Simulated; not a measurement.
# SnS2 (P6_3mc): converging the G0W0 gap, part 2 of 2

How do accuracy and time trade against each other in G0W0 on SnS2 (P6_3mc)?

G0W0 on LDA, plane waves, PAW. Known limits of the many-body steps: not at the basis limit; no spin-orbit coupling; coarse k mesh.

So far. Step 4 (839 empty bands, screening to 200 eV): Against the run with 6×6×2 mesh, 389 empty bands, screening to 120 eV, the gap moves by +0.012 eV.

## Step 5: Changing the frequency model: 6×6×2 mesh, 389 empty bands, screening to 120 eV, plasmon pole

A plasmon pole stands in for the full frequency dependence of the screening; this run shows what that costs in accuracy. Bands and cutoff differ from the step before, so it is read against an earlier run that matches them.

File input.yaml:

```yaml
crystal:
  lattice:
    - [3.6329521129, 0.0, 0.0]
    - [-1.8164760564, 3.1462288205, 0.0]
    - [0.0, 0.0, 11.4301507373]
  atoms:
    - { symbol: Sn, position: [0.3333333333, 0.6666666667, 0.6251043855] }
    - { symbol: Sn, position: [0.6666666667, 0.3333333333, 0.1251043855] }
    - { symbol: S, position: [0.6666666667, 0.3333333333, 0.7532371345] }
    - { symbol: S, position: [0.3333333333, 0.6666666667, 0.2532371345] }
    - { symbol: S, position: [0.0, 0.0, -0.00333952] }
    - { symbol: S, position: [0.0, 0.0, 0.49666048] }
kpoints:
  mp_grid: { grid: [6, 6, 2] }
hamiltonian:
  xc: lda
scf:
  occupations: { method: fixed }
gw:
  n_empty_bands: 389
  ecut_chi: 120
  qp_bands: [v2, c2]
  qp_kpoints: band_edges
  screening: { model: godby_needs }
```

Run with:

```
> dft run input.yaml --threads 3 --pin off --max-ram 92160MiB --backend cuda --events-out ev --progress --plain --runs-dir out --devices 1 --max-vram 13GiB
```

Numbers of over 12 decimals in the logs are rounded to 6 here.

The program printed:

```text
GPUs: using 1 of 1 available (devices: 1).
[...]
GPU FFT provider: cuFFT
GPU libraries: cuBLAS 13.8.2, cuFFT 12.4.0, cuSOLVER 12.3.4
Crystal: 6 atoms, lattice volume = 130.648 Å³
Basis set: ecut = 420 eV, 2499 PW (Γ)
Bands: 32, of which v1, the nominal top of the filled ones, is band 26 counted from 1 (25 counted from 0)
Symmetry: 12 space group operations
[...]
k-points: 14 of 72
[...]
1    28      9.4229   -12.5015    -3.5560   -16.7211  0.7876    10.0886    10.0865  root
[...]
12    25      5.7740   -17.4591     2.2605   -14.8118  0.7636     5.3859     5.3872  root
    12    26      6.5831   -18.2943     2.0604   -15.8838  0.7643     6.2322     6.2330  root
    12    27      9.3950   -11.6289    -3.7179   -16.0236  0.7796    10.0734    10.0718  root
    12    28      9.3950   -11.6289    -3.7179   -16.0236  0.7796    10.0734    10.0718  root
[key lines of the parts left out:]
SCF converged after 7 iterations
Free energy (F): -15239.583580 eV
Fermi energy:    6.978454 eV
```

Run time: 39 s. Hardware: 1 × NVIDIA H100 80GB HBM3 (shared by 6 runs) with 3 threads of AMD EPYC 7R13 (Zen 3), shared host; peak memory 2.2 GiB.

This step gave:

```
bands summed                                 : 415
plasmon-pole fit frequency                   : 23.43 eV
RPA ε∞ on this mesh (eigenvalues)            : 7.867, 9.537, 9.537
plane waves in the screening matrix          : 411
G0W0 gap on the mesh                         : 1.746 eV
k of the valence top                         : 0, 0, 0
k of the conduction bottom                   : 0, -0.5, 0
starting gap on the mesh                     : 0.8468 eV
least direct G0W0 gap on the computed points : 2.123 eV
```

Against the run with 6×6×2 mesh, 389 empty bands, screening to 120 eV, the gap moves by +0.03 eV.

## Step 6: Changing the files: 6×6×2 mesh, 389 empty bands, screening to 120 eV, hard PAW files

Other atomic data (hard PAW) test the pseudisation: the cutoff goes from 420 to 640 eV and the valence electrons from 52 to 68, which opens shells that were frozen.

input.yaml: that of step 5 with these lines changed.

```diff
@@ -16,2 +16,3 @@
   xc: lda
+  pseudopotentials: { kind: paw, source: dft }
 scf:
@@ -23,2 +24,2 @@
   qp_kpoints: band_edges
-  screening: { model: godby_needs }
+  screening: { model: contour_deformation }
```

The program printed:

```text
GPUs: using 1 of 1 available (devices: 1).
[...]
GPU FFT provider: cuFFT
GPU libraries: cuBLAS 13.8.2, cuFFT 12.4.0, cuSOLVER 12.3.4
Crystal: 6 atoms, lattice volume = 130.648 Å³
Basis set: ecut = 640 eV, 4817 PW (Γ)
Bands: 41, of which v1, the nominal top of the filled ones, is band 34 counted from 1 (33 counted from 0)
Symmetry: 12 space group operations
[...]
k-points: 14 of 72
[...]
1    36     10.3319   -12.5123    -3.6627   -16.7342  0.7649    10.8966    10.8911  root
[...]
12    33      6.6814   -17.4583     2.2744   -14.8128  0.7162     6.3057     6.3103  root
    12    34      7.4904   -18.2940     2.0308   -15.8853  0.7318     7.1093     7.1125  root
    12    35     10.3035   -11.6305    -3.8396   -16.0299  0.7490    10.8703    10.8632  root
    12    36     10.3035   -11.6305    -3.8396   -16.0299  0.7490    10.8703    10.8632  root
[key lines of the parts left out:]
SCF converged after 8 iterations
Free energy (F): -22641.355708 eV
Fermi energy:    7.885306 eV
```

Elapsed: 42 s, on 1 × NVIDIA H100 80GB HBM3 (shared by 6 runs) with 3 threads; peak memory 2.1 GiB.

This step gave:

- bands summed: 423
- RPA ε∞ on this mesh (eigenvalues): 7.861, 9.535, 9.535
- plane waves in the screening matrix: 411
- G0W0 gap on the mesh: 1.729 eV
- k of the valence top: 0, 0, 0
- k of the conduction bottom: 0, -0.5, 0
- starting gap on the mesh: 0.8484 eV
- least direct G0W0 gap on the computed points: 2.085 eV

Against the run with 6×6×2 mesh, 389 empty bands, screening to 120 eV, the gap moves by +0.008 eV.

## Step 7: Side by side

Times are wall times on 1 × NVIDIA H100 80GB HBM3 (shared by 6 runs) with 3 threads of AMD EPYC 7R13 (Zen 3), shared host, good to a factor of about two.

```csv
mesh,files,frequency,bands summed,cutoff (eV),start (eV),G0W0 (eV),time,host memory (GiB)
6×6×2,default PAW,contour deformation,163,60,0.847,1.662,16 s,1.2
6×6×2,default PAW,contour deformation,415,120,0.847,1.721,31 s,1.7
6×6×2,default PAW,contour deformation,865,200,0.847,1.733,1.8 min,3.2
6×6×2,default PAW,plasmon pole,415,120,0.847,1.746,39 s,2.2
6×6×2,hard PAW,contour deformation,423,120,0.848,1.729,42 s,2.1
```

How the two edges are built up, in eV (the quasiparticle level is the starting level plus Σx plus Σc less Vxc):

```csv
run,edge,start,Σx,Σc,Vxc,Z,QP
163 bands,valence top,6.98,-18.51,2.42,-16.10,0.74,6.99
163 bands,conduction bottom,7.83,-10.58,-3.01,-14.41,0.78,8.65
415 bands,valence top,6.98,-18.51,2.03,-16.10,0.74,6.59
415 bands,conduction bottom,7.83,-10.58,-3.34,-14.41,0.77,8.32
865 bands,valence top,6.98,-18.51,1.84,-16.10,0.73,6.41
865 bands,conduction bottom,7.83,-10.58,-3.52,-14.41,0.77,8.14
```

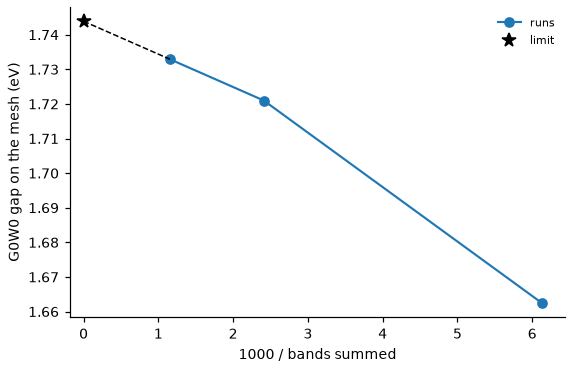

The gap against one over the number of bands; the dashed line carries the two highest rungs to the limit.

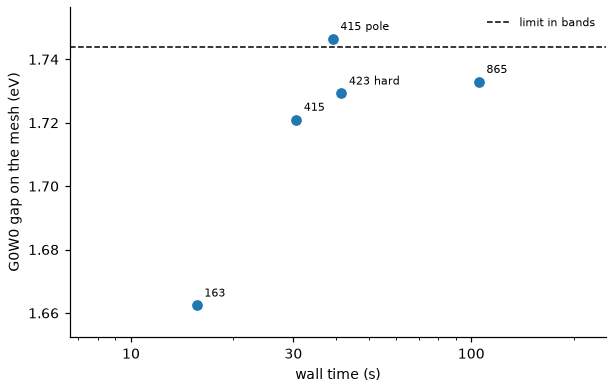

Result against wall time.

## Step 8: Results

```json
{
  "163 bands, 60 eV": "1.662 eV",
  "415 bands, 120 eV": "1.721 eV",
  "865 bands, 200 eV": "1.733 eV",
  "estimated limit in bands and cutoff": "1.74 eV",
  "mesh and start": "6×6×2, LDA"
}
```

**Reading.** A line in one over the bands through the two highest rungs gives 1.74 eV, +0.01 eV from the top rung; the pair below gives 1.76 eV, so the series converges faster than that law. The rungs stand 0.08 eV (163 bands), 0.02 eV (415 bands) and 0.01 eV (865 bands) from it. From 163 to 865 bands the gap moves by +0.07 eV while the time grows 6.7-fold. Σc changes by −0.58 eV at the valence top and −0.51 eV at the conduction bottom, so the levels themselves move more than the gap between them. The plasmon-pole model gives +0.03 eV against contour deformation, 3 % of the correction, and saved no time in this program. Hard PAW files move the gap by +0.01 eV at equal bands and cutoff, +0.002 eV of it in the start. The cheapest rung within 0.1 eV of this estimate is that with 163 bands (16 s). The 6×6×2 mesh is coarse for this cell (its supercell is 22 Å along the shortest edge). The RPA ε∞ on it, from the LDA start, is 7.87 and 9.53; such meshes misread the long-range screening, most where the gap is narrow. The many-body steps are scalar-relativistic: spin-orbit coupling is not in them.

[Paths, hosts, dates, memory and timing lines, banners, echoed tables and standing remarks are left out of the program output.]

[Logs are printed without paths, hosts, clocks, repeated set-up lines and the standing remarks that a program may print on its own settings, such as how far it seeks lower states.]

[Runs of the session that timed out or met a known fault of the program may be left out.]

[Cells called generated may have been cut or substituted from an entry of the Crystallography Open Database or the Materials Project.]

[Hosts, paths, dates, database ids (printed as entryN), source tags and the programs' standing remarks are cut or masked in the printed files.]
